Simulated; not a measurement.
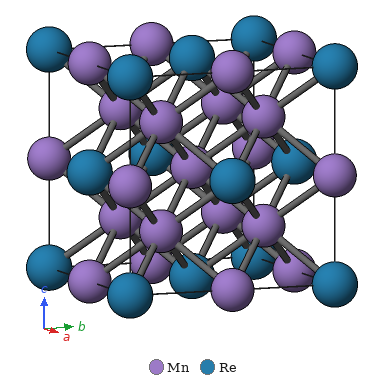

System: Mn₃Re, space group Fm-3m (No. 225). The picture shows the conventional cell.

Structure:
```xyz
4
Lattice="0.0000 2.9109 2.9109 2.9109 0.0000 2.9109 2.9109 2.9109 0.0000" Properties=species:S:1:pos:R:3 pbc="T T T"
Mn    1.4555    1.4555    1.4555
Mn    4.3664    4.3664    4.3664
Mn    2.9109    2.9109    2.9109
Re    0.0000    0.0000    0.0000
```

One of the inputs:
```
crystal:
  lattice:
    - [0.0, 2.910922, 2.910922]
    - [2.910922, 0.0, 2.910922]
    - [2.910922, 2.910922, 0.0]
  atoms:
    - { symbol: Mn, position: [0.25, 0.25, 0.25] }
    - { symbol: Mn, position: [0.75, 0.75, 0.75] }
    - { symbol: Mn, position: [0.5, 0.5, 0.5] }
    - { symbol: Re, position: [0.0, 0.0, 0.0] }
basis:
  ecutwfc: 420
kpoints:
  mp_grid: { grid: [12, 12, 12] }
hamiltonian:
  xc: pbesol
scf:
  occupations: { method: gaussian, width: 0.1 }
  lower_state_search: "off"
output:
  forces: true
  stress: true
  eigenvalues: true
magnetization:
  spin_polarized: true
  initial_magnetization: 7.5
  spin_locking: { lock_magnetization: hard }
```

Method: fixed-spin-moment curve at fixed atoms: the total collinear moment of the cell is held, energies count from the lowest point of the curve, pressure is positive in compression; plane-wave DFT of a periodic cell. Level: PBEsol, collinear spin.

- cell charge: 0 e
- exact exchange fraction: 0
- potentials: PAW default
- wave cutoff: 420 eV
- k mesh: 12x12x12
- k shift: none
- occupation rule: Gaussian
- occupation width: 0.1 eV

What does the calculation give for the energy above the lowest, pressure and largest site moment against held cell moment? The held cell moment takes the values 0.00, 1.88, 3.75, 5.62, 7.50, 9.38, 11.25, 13.12, 15.00 μB.

The energy above the lowest is 127 meV/atom at held cell moment 0.00 μB and 1971 meV/atom at 15.00 μB; the lowest computed point is at held cell moment 3.75 μB (0 meV/atom), in a single well. The pressure rises from −18.4 GPa at held cell moment 0.00 μB to 66.3 GPa at 15.00 μB, and changes sign near 6.6 μB. The largest site moment goes from 0.000 μB at held cell moment 0.00 μB to 3.978 μB at 15.00 μB, not monotonically.

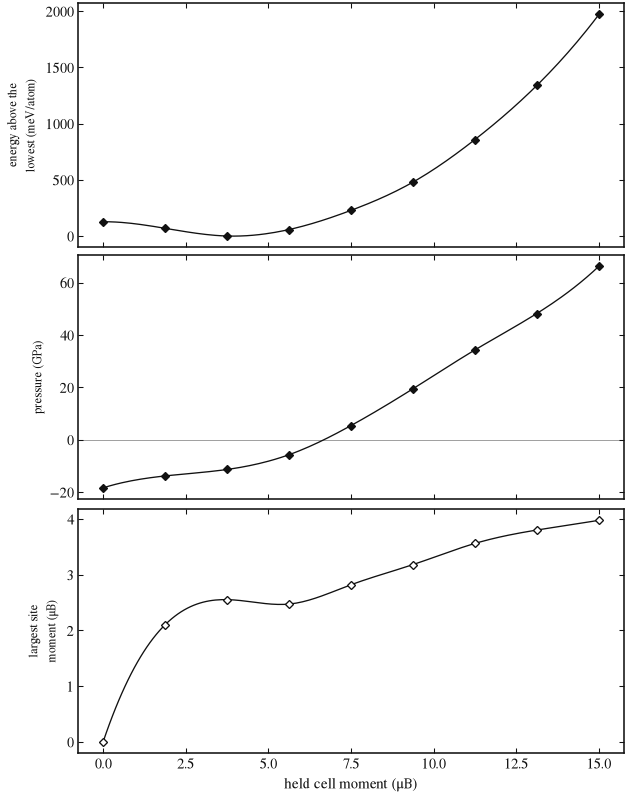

Caveats: one run started without moments.

Cost: 9 timed runs behind this (PBEsol single point; inputs of 4 atoms) took 4.2 to 7.6 s of wall time each (median 5.4 s), on 2 threads (processor not recorded). The program was a development build.
